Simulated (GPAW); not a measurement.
# XANES of BaF₂ at the F K edge

Frankdicksonite (BaF₂) in the cubic space group Fm3̄m, a = 6.200 Å. The nearest neighbours of the F atom in question are four Ba at 2.68 Å and six F at 3.10 Å. The F K edge was computed with LDA in GPAW, from dipole transitions into the empty bands. One of the 12 atoms of the repeated cell carries a full core hole. The lines are broadened by a Gaussian of 0.9 eV full width that widens to 3.5 eV at 25 eV.

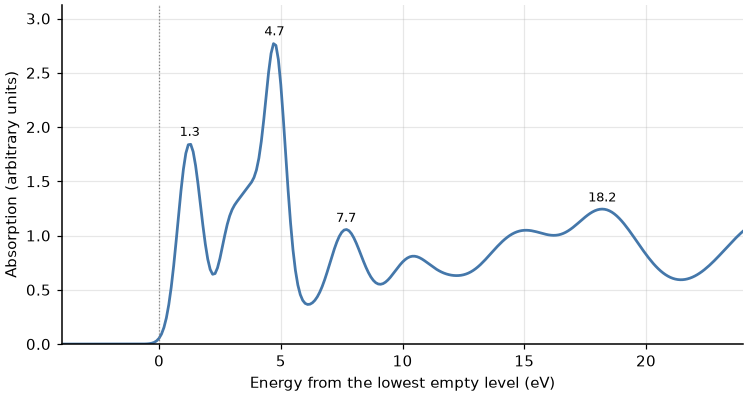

**Which states does this edge probe?** A K edge shows transitions from the 1s level into empty p states on the absorbing atom.

**Where does the second highest maximum lie, and how high is it beside the highest?** At 1.3 eV, with 67 % of the height.

**At what energy does the curve first reach half of its greatest height?** At about 0.9 eV.

**At what energy does the absorption peak in the range shown?** 4.7 eV above the lowest empty level.

With holes 6.2 Å apart the shape may not be converged with the size of the cell.

What the underlying runs cost (GPAW, LDA, BaF2, cutoff 500 eV), all on 4 MPI ranks of Arm Neoverse V1, shared host:

| run | atoms | k-mesh | spectrum's k-mesh | empty bands | core hole | wall time |
| --- | --- | --- | --- | --- | --- | --- |
| SCF | 3 | 7×7×7 | – | – | – | 6.3 s |
| core-level spectrum | 12 | 3×3×3 | 4×4×4 | 144 | FCH | 92 s |
